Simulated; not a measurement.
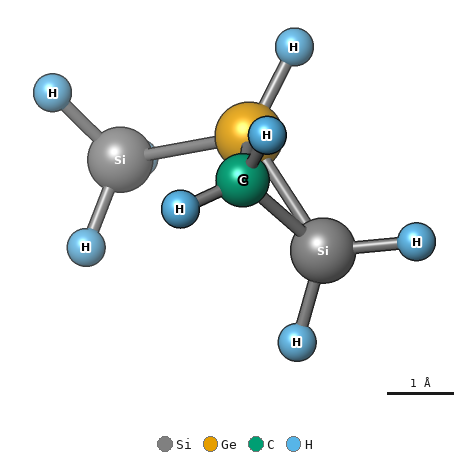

Fig. 1: The structure as given in the input (ball-and-stick view, seen at an oblique angle). Sticks mark near contacts. Bond lengths as drawn: C–Ge 2.02 Å, C–H 1.09 Å, C–Si 1.87 Å, Ge–H 1.53 Å, Ge–Si 2.31 to 2.36 Å and H–Si 1.48 to 1.49 Å.

CH8GeSi2: molecular dynamics (part 1 of 2)

The run: molecular dynamics of CH8GeSi2, SMILES [SiH3][GeH]1[CH2][SiH2]1. Method and program: RKS r2SCAN-d3bj/def2-SVP.

The geometry comes from this level: PBE0-D4/def2-TZVP.

### Input
```yaml
crystal:
  periodic: [false, false, false]
  atoms:
    - {symbol: Si, position_ang: [-1.854356, 1.101075, 0.606607]}
    - {symbol: Ge, position_ang: [0.283068, 0.775251, -0.329795]}
    - {symbol: C, position_ang: [1.341534, -0.711832, 0.538216]}
    - {symbol: Si, position_ang: [0.916168, -1.263258, -1.200037]}
    - {symbol: H, position_ang: [-2.751380, 1.800987, -0.349296]}
    - {symbol: H, position_ang: [-1.787964, 1.890002, 1.865904]}
    - {symbol: H, position_ang: [-2.413764, -0.243157, 0.907636]}
    - {symbol: H, position_ang: [1.148264, 2.004384, -0.630514]}
    - {symbol: H, position_ang: [0.853104, -1.211831, 1.370291]}
    - {symbol: H, position_ang: [2.377693, -0.471416, 0.760711]}
    - {symbol: H, position_ang: [-0.068848, -2.361776, -1.337678]}
    - {symbol: H, position_ang: [2.033581, -1.363628, -2.168043]}
basis:
  gaussian: {orbitals: def2-SVP}
hamiltonian: {xc: {name: r2SCAN}, dispersion: d3bj}
md: {timestep: 1 fs, n_steps: 20, ensemble: nve, temperature: 500, initial_velocities: maxwell_boltzmann, seed: 182}
```

Run on 4 threads of Intel Xeon, 15 GiB of memory available, shared host.

Launched with:
```bash
dft run in.yaml --threads 4 --pin off --events-out ev --progress --plain --max-ram 10444MiB
```

### Log
```
Warning: the engine holds no damping parameters fitted to this dispersion correction and functional, so the run takes those fitted to r2scan beside the three-body term, which d3bj leaves out (hamiltonian.dispersion, under Limitations)
Functional definition: r2SCAN
  name "r2SCAN"
  cite "Furness, Kaplan, Ning, Perdew & Sun, J. Phys. Chem. Lett. 11, 8208 (2020) doi:10.1021/acs.jpclett.0c02405"
  cite "Furness, Kaplan, Ning, Perdew & Sun, J. Phys. Chem. Lett. 11, 9248 (2020) doi:10.1021/acs.jpclett.0c03077"
  parent r2scan
  parameter k0 = 0.174
  parameter k1 = 0.065
  parameter a1 = 4.9479
  exchange = r2scan_x(k0 = k0, k1 = k1, a1 = a1)
  correlation = r2scan_c
1365 factors; their error is unknown
mean field evaluation 1: about -73417.8272 eV, gradient 5.3e1 eV
mean field evaluation 2: about -73401.5671 eV, gradient 8.3e1 eV
mean field evaluation 4: about -73424.7700 eV, gradient 4.4e0 eV
mean field evaluation 8: about -73424.8397 eV, gradient 1.2e-1 eV
mean field evaluation 16: about -73424.7345 eV, gradient 2.2e-4 eV
mean field -73424.73450150 eV, -2698.3092238575 hartree, gradient 2.2e-5 eV, S^2 0.000000; 0 other end points of the search recorded, 0 dependent functions left out
the calculation of the forces begins
reference -73424.73451336 eV, -2698.3092242936 hartree; 37, 37 occupied and 85, 85 virtual orbitals, 1365 factors
md step     0: t =     0.00 fs  T =   500.0 K  F+E_penalty+E_count = -73424.81996888 eV  E_kin = 0.646300 eV  conserved = -73424.17366888 eV  (29 SCF iters)
these checks for a lower state are left out or cut short: starts, cluster_reference, orbital_swaps, neighbouring_geometries, increment
1365 factors; their error is unknown
mean field -73424.67236261 eV, -2698.3069402954 hartree, gradient 1.7e-5 eV, S^2 0.000000; 0 other end points of the search recorded, 0 dependent functions left out
[... from here on the field's lines of each further geometry are left out, up to the last ...]
md step     1: t =     1.00 fs  T =   454.0 K  F+E_penalty+E_count = -73424.75786090 eV  E_kin = 0.586782 eV  conserved = -73424.17107878 eV  (30 SCF iters)
md step     2: t =     2.00 fs  T =   352.3 K  F+E_penalty+E_count = -73424.61915483 eV  E_kin = 0.455374 eV  conserved = -73424.16378051 eV  (30 SCF iters)
md step     3: t =     3.00 fs  T =   274.6 K  F+E_penalty+E_count = -73424.51396947 eV  E_kin = 0.354901 eV  conserved = -73424.15906879 eV  (30 SCF iters)
md step     4: t =     4.00 fs  T =   271.1 K  F+E_penalty+E_count = -73424.51216080 eV  E_kin = 0.350459 eV  conserved = -73424.16170163 eV  (30 SCF iters)
md step     5: t =     5.00 fs  T =   316.1 K  F+E_penalty+E_count = -73424.57631533 eV  E_kin = 0.408570 eV  conserved = -73424.16774582 eV  (30 SCF iters)
md step     6: t =     6.00 fs  T =   344.4 K  F+E_penalty+E_count = -73424.61584749 eV  E_kin = 0.445110 eV  conserved = -73424.17073757 eV  (30 SCF iters)
md step     7: t =     7.00 fs  T =   318.9 K  F+E_penalty+E_count = -73424.58116190 eV  E_kin = 0.412192 eV  conserved = -73424.16896944 eV  (30 SCF iters)
md step     8: t =     8.00 fs  T =   253.7 K  F+E_penalty+E_count = -73424.49326896 eV  E_kin = 0.327980 eV  conserved = -73424.16528933 eV  (30 SCF iters)
md step     9: t =     9.00 fs  T =   185.9 K  F+E_penalty+E_count = -73424.40375560 eV  E_kin = 0.240304 eV  conserved = -73424.16345187 eV  (30 SCF iters)
md step    10: t =    10.00 fs  T =   137.5 K  F+E_penalty+E_count = -73424.34114354 eV  E_kin = 0.177746 eV  conserved = -73424.16339749 eV  (30 SCF iters)
md step    11: t =    11.00 fs  T =   114.0 K  F+E_penalty+E_count = -73424.30991433 eV  E_kin = 0.147394 eV  conserved = -73424.16252050 eV  (30 SCF iters)
md step    12: t =    12.00 fs  T =   125.2 K  F+E_penalty+E_count = -73424.32342437 eV  E_kin = 0.161883 eV  conserved = -73424.16154105 eV  (31 SCF iters)
md step    13: t =    13.00 fs  T =   178.2 K  F+E_penalty+E_count = -73424.39369522 eV  E_kin = 0.230290 eV  conserved = -73424.16340548 eV  (31 SCF iters)
md step    14: t =    14.00 fs  T =   250.7 K  F+E_penalty+E_count = -73424.49189796 eV  E_kin = 0.324044 eV  conserved = -73424.16785431 eV  (30 SCF iters)
md step    15: t =    15.00 fs  T =   294.9 K  F+E_penalty+E_count = -73424.55267251 eV  E_kin = 0.381161 eV  conserved = -73424.17151133 eV  (30 SCF iters)
md step    16: t =    16.00 fs  T =   273.9 K  F+E_penalty+E_count = -73424.52501554 eV  E_kin = 0.354080 eV  conserved = -73424.17093603 eV  (30 SCF iters)
md step    17: t =    17.00 fs  T =   200.6 K  F+E_penalty+E_count = -73424.42436765 eV  E_kin = 0.259269 eV  conserved = -73424.16509855 eV  (30 SCF iters)
md step    18: t =    18.00 fs  T =   141.6 K  F+E_penalty+E_count = -73424.34199731 eV  E_kin = 0.183040 eV  conserved = -73424.15895702 eV  (30 SCF iters)
md step    19: t =    19.00 fs  T =   160.4 K  F+E_penalty+E_count = -73424.36745155 eV  E_kin = 0.207276 eV  conserved = -73424.16017528 eV  (30 SCF iters)
the calculation of the forces begins
reference -73424.39728623 eV, -2698.2968314249 hartree; 37, 37 occupied and 85, 85 virtual orbitals, 1365 factors
1365 factors; their error is unknown
mean field evaluation 192: about -73424.3972 eV, gradient 1.5e-1 eV
mean field -73424.39727441 eV, -2698.2968309907 hartree, gradient 1.5e-5 eV, S^2 0.000000; 1 other end points of the search recorded, 0 dependent functions left out
the calculation of the forces begins
reference -73424.39728623 eV, -2698.2968314249 hartree; 37, 37 occupied and 85, 85 virtual orbitals, 1365 factors
md step    20: t =    20.00 fs  T =   244.1 K  F+E_penalty+E_count = -73424.48284801 eV  E_kin = 0.315540 eV  conserved = -73424.16730815 eV  (30 SCF iters)
```

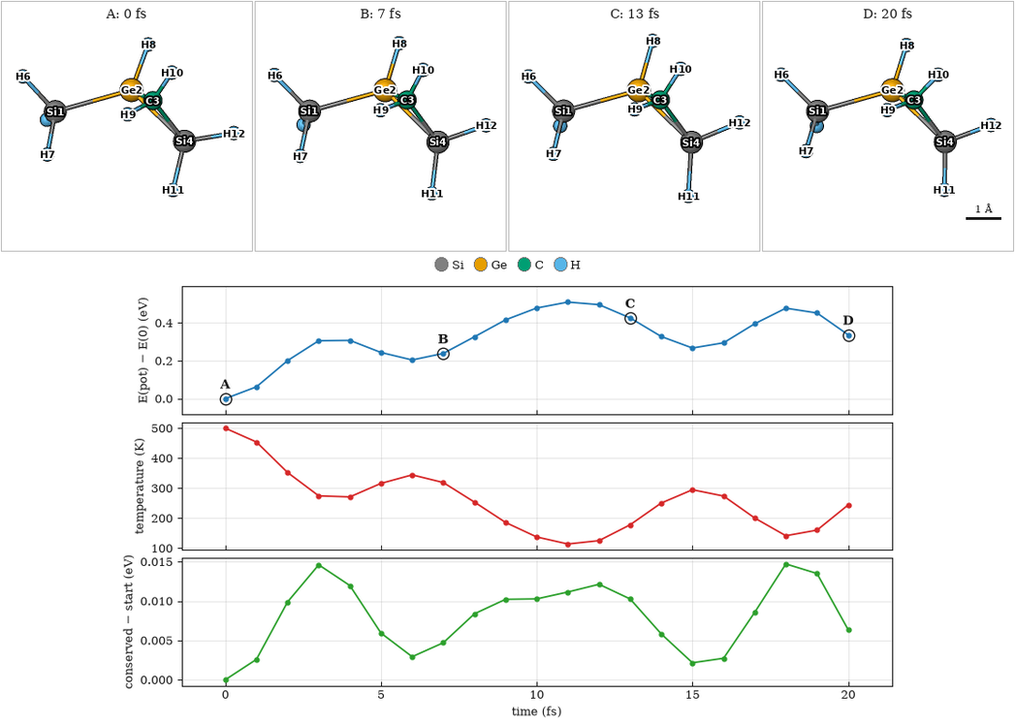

Fig. 2: Frames of the molecular dynamics (ball-and-stick, seen at a tilt) above the curves, on which the letters mark them. The trajectory kept here has 21 frames over 20 fs. The temperature starts at 500 K, ranges from 114 to 500 K and averages 193 K over the second half. The potential energy ends 0.337 eV above its first value. The conserved quantity stays within 0.015 eV. After an unweighted best fit of the last frame on the first, the root-mean-square displacement is 0.20 Å.

```
Total energy: -73424.48285983 eV, -2698.2999761968 hartree
Atom 0 at    -1.822724     1.099391     0.595018 Å, force    -0.927839     0.235610     0.161170 eV/Å
Atom 1 at     0.273964     0.772507    -0.324581 Å, force     0.001589    -1.089072     0.584109 eV/Å
Atom 2 at     1.375587    -0.723251     0.592867 Å, force    -1.563843    -0.094272    -1.414696 eV/Å
Atom 3 at     0.885007    -1.260700    -1.214049 Å, force     0.858329     1.429504     1.435633 eV/Å
Atom 4 at    -2.675175     1.595313    -0.569496 Å, force     0.105271    -0.199816     0.476586 eV/Å
Atom 5 at    -1.945280     2.128395     1.718846 Å, force     0.170714    -0.382563    -0.389483 eV/Å
Atom 6 at    -2.346503    -0.233582     1.102348 Å, force     0.103796     0.365611    -0.182224 eV/Å
Atom 7 at     1.104513     1.971552    -0.531993 Å, force     0.638263     0.916224    -0.335373 eV/Å
Atom 8 at     0.930596    -1.143959     1.502088 Å, force     0.201713    -0.070716    -0.020624 eV/Å
Atom 9 at     2.428370    -0.511860     0.587433 Å, force     0.840895     0.131092     0.441440 eV/Å
Atom 10 at     0.085170    -2.343168    -1.638060 Å, force    -1.110959    -1.238238    -0.233993 eV/Å
Atom 11 at     2.046063    -1.109717    -2.065763 Å, force     0.682072    -0.003366    -0.522546 eV/Å
Dipole moment:     0.045436    -0.076829     0.010865 e Å
```

### Trajectory as extended XYZ (Å, eV, eV/Å), 21 frames, from step=0 to step=20
```
12
Properties=species:S:1:pos:R:3:forces:R:3 step=0 time_fs=0.0 energy=-73424.81997 temperature=500.0
Si   -1.8544    1.1011    0.6066    0.1310  -0.0200  -0.0575
Ge    0.2831    0.7753   -0.3298   -0.0665   0.1488   0.0104
C     1.3415   -0.7118    0.5382   -0.1250   0.1266  -0.1594
Si    0.9162   -1.2633   -1.2000   -0.0264  -0.0727  -0.1766
H    -2.7514    1.8010   -0.3493   -0.0876   0.0660  -0.0857
H    -1.7880    1.8900    1.8659    0.0045   0.0753   0.1176
H    -2.4138   -0.2432    0.9076   -0.0534  -0.1260   0.0291
H     1.1483    2.0044   -0.6305    0.0103  -0.0246   0.0032
H     0.8531   -1.2118    1.3703   -0.1673  -0.1761   0.3120
H     2.3777   -0.4714    0.7607    0.3762   0.0888   0.0951
H    -0.0688   -2.3618   -1.3377   -0.0964  -0.0891  -0.0058
H     2.0336   -1.3636   -2.1680    0.1005   0.0030  -0.0824
12
Properties=species:S:1:pos:R:3:forces:R:3 step=1 time_fs=1.0 energy=-73424.75786 temperature=454.0
Si   -1.8506    1.1009    0.6067   -0.1269   0.0679  -0.0403
Ge    0.2825    0.7756   -0.3300   -0.2754  -0.2994   0.1681
C     1.3446   -0.7147    0.5431    0.7469   0.5745  -0.4350
Si    0.9117   -1.2656   -1.2030    0.4457   0.8405   0.4440
H    -2.7607    1.7820   -0.3693    0.0554   0.0092   0.0538
H    -1.8012    1.9166    1.8654   -0.0017  -0.0749  -0.0718
H    -2.4271   -0.2461    0.8996    0.0294  -0.0119   0.0588
H     1.1315    1.9875   -0.6095    0.2825   0.3544  -0.1077
H     0.8806   -1.1986    1.3805   -0.4830  -0.4283   0.6887
H     2.3959   -0.4513    0.7848   -0.3457  -0.1132  -0.2027
H    -0.0314   -2.3285   -1.3612   -0.8134  -0.8848  -0.0954
H     2.0292   -1.3363   -2.1315    0.4862  -0.0342  -0.4606
12
Properties=species:S:1:pos:R:3:forces:R:3 step=2 time_fs=2.0 energy=-73424.61915 temperature=352.3
Si   -1.8470    1.1007    0.6068   -0.3841   0.1385  -0.0319
Ge    0.2819    0.7759   -0.3303   -0.4661  -0.7153   0.3061
C     1.3483   -0.7172    0.5476    1.2312   0.8108  -0.4542
Si    0.9073   -1.2676   -1.2058    0.9181   1.6831   1.0002
H    -2.7695    1.7631   -0.3889    0.1900  -0.0362   0.1855
H    -1.8144    1.9424    1.8642   -0.0013  -0.2167  -0.2407
H    -2.4401   -0.2492    0.8921    0.1128   0.1008   0.0864
H     1.1175    1.9740   -0.5896    0.5327   0.7065  -0.2035
H     0.9035   -1.1895    1.3973   -0.6169  -0.5038   0.7793
H     2.4108   -0.4322    0.8069   -0.8530  -0.2851  -0.4542
H    -0.0017   -2.3038   -1.3856   -1.4654  -1.6298  -0.2144
H     2.0296   -1.3092   -2.0994    0.8021  -0.0527  -0.7586
12
Properties=species:S:1:pos:R:3:forces:R:3 step=3 time_fs=3.0 energy=-73424.51397 temperature=274.6
Si   -1.8434    1.1005    0.6068   -0.6149   0.1838  -0.0389
Ge    0.2812    0.7760   -0.3304   -0.5747  -1.0013   0.4049
C     1.3530   -0.7190    0.5518    1.2186   0.7666  -0.1653
Si    0.9033   -1.2690   -1.2083    1.2197   2.1383   1.3482
H    -2.7765    1.7439   -0.4066    0.2984  -0.0599   0.2891
H    -1.8277    1.9662    1.8607    0.0061  -0.3314  -0.3642
H    -2.4521   -0.2513    0.8854    0.1882   0.1924   0.1141
H     1.1086    1.9673   -0.5716    0.6941   0.9353  -0.2652
H     0.9206   -1.1852    1.4216   -0.5465  -0.3727   0.4959
H     2.4176   -0.4158    0.8247   -1.0534  -0.3887  -0.6217
H     0.0140   -2.2946   -1.4121   -1.7700  -2.0024  -0.3000
H     2.0376   -1.2827   -2.0746    0.9344  -0.0600  -0.8969
12
Properties=species:S:1:pos:R:3:forces:R:3 step=4 time_fs=4.0 energy=-73424.51216 temperature=271.1
Si   -1.8401    1.1005    0.6069   -0.7996   0.2022  -0.0636
Ge    0.2805    0.7761   -0.3306   -0.5502  -1.0801   0.4549
C     1.3586   -0.7201    0.5558    0.7908   0.5141   0.2794
Si    0.8997   -1.2697   -1.2103    1.2436   2.0139   1.3896
H    -2.7807    1.7241   -0.4216    0.3692  -0.0579   0.3514
H    -1.8409    1.9868    1.8537    0.0195  -0.4062  -0.4285
H    -2.4622   -0.2516    0.8798    0.2487   0.2487   0.1435
H     1.1063    1.9695   -0.5561    0.7142   0.9631  -0.2823
H     0.9323   -1.1845    1.4507   -0.3579  -0.1229  -0.0274
H     2.4142   -0.4032    0.8365   -0.9391  -0.4069  -0.6900
H     0.0127   -2.3046   -1.4414   -1.5609  -1.7966  -0.2806
H     2.0545   -1.2567   -2.0583    0.8217  -0.0714  -0.8463
12
Properties=species:S:1:pos:R:3:forces:R:3 step=5 time_fs=5.0 energy=-73424.57631 temperature=316.1
Si   -1.8371    1.1004    0.6069   -0.9249   0.1942  -0.1054
Ge    0.2796    0.7760   -0.3306   -0.3849  -0.9419   0.4624
C     1.3649   -0.7209    0.5600    0.0783   0.1705   0.6413
Si    0.8965   -1.2697   -1.2118    1.0737   1.4374   1.1553
H    -2.7813    1.7038   -0.4332    0.3962  -0.0301   0.3651
H    -1.8539    2.0036    1.8426    0.0368  -0.4336  -0.4280
H    -2.4700   -0.2495    0.8756    0.2893   0.2619   0.1752
H     1.1108    1.9809   -0.5434    0.5863   0.7781  -0.2598
H     0.9407   -1.1849    1.4794   -0.1628   0.1231  -0.5609
H     2.4019   -0.3945    0.8417   -0.5283  -0.3315  -0.6550
H    -0.0035   -2.3318   -1.4735   -0.9575  -1.1288  -0.1432
H     2.0793   -1.2315   -2.0501    0.4977  -0.0994  -0.6472
```

Time and hardware: the run behind this (12 atoms in its input) took 34 s of wall time on 4 threads of Intel Xeon Platinum 8488C. The machine was shared, so the time is rough. The program was a development build.
